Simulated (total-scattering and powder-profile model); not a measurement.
# Peak widths in the powder pattern of FeSb₂O₄: size and strain

FeSb₂O₄ in the monoclinic space group P2₁/c; a = 5.878 Å, b = 8.803 Å, c = 8.761 Å and β = 91.7° (computed by DFT). The lines were simulated for Cu Kα₁ and Kα₂ radiation with everything equal but the crystallites: large ones, ones of 50 nm and 20 nm, and ones with a microstrain of 0.4 %. The left panel shows the shape that the simulation gives one line, without its neighbours; the right one shows the widths of all lines. All widths are those of the Kα₁ line alone; the Kα₂ line beside it widens the peak that is measured.

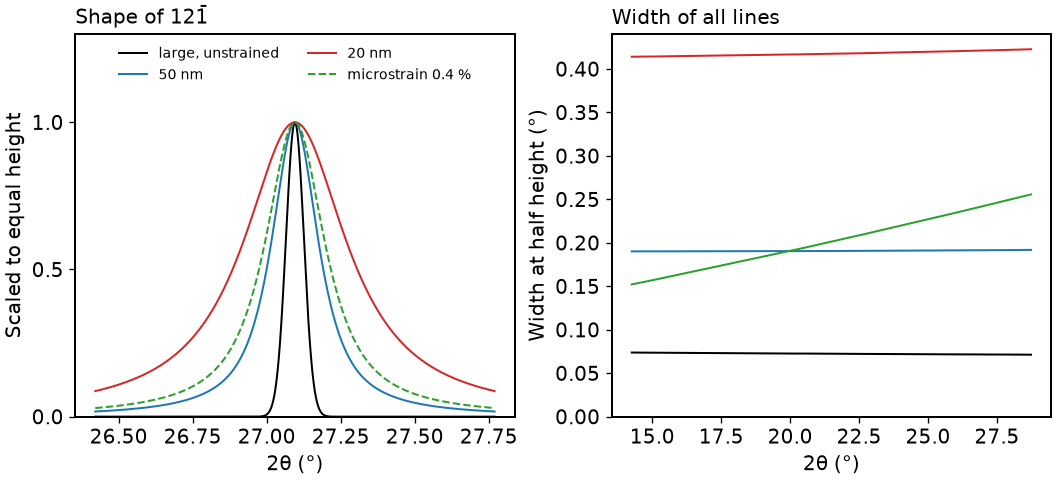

(121̄) at 27.1° is 0.071° wide for large, unstrained crystallites, which is the instrument's share, and 0.421° for crystallites of 20 nm. Scherrer's formula D = 0.9λ/(β cos θ), with the difference of 0.350° as β, gives 23 nm against the 20 nm put in; the two widths don't simply add, since the instrument's part is Gaussian and that of the size Lorentzian. Microstrain, a spread of the lattice constants, broadens lines by 4ε tan θ and so acts most at high angles (0.152° to 0.256° wide over this range at 0.4 %), while the size broadens them by 1/cos θ, nearly evenly at low angles. That difference tells the two apart. The structure is taken as given: this run doesn't tell whether it is the form that the compound takes at room conditions.
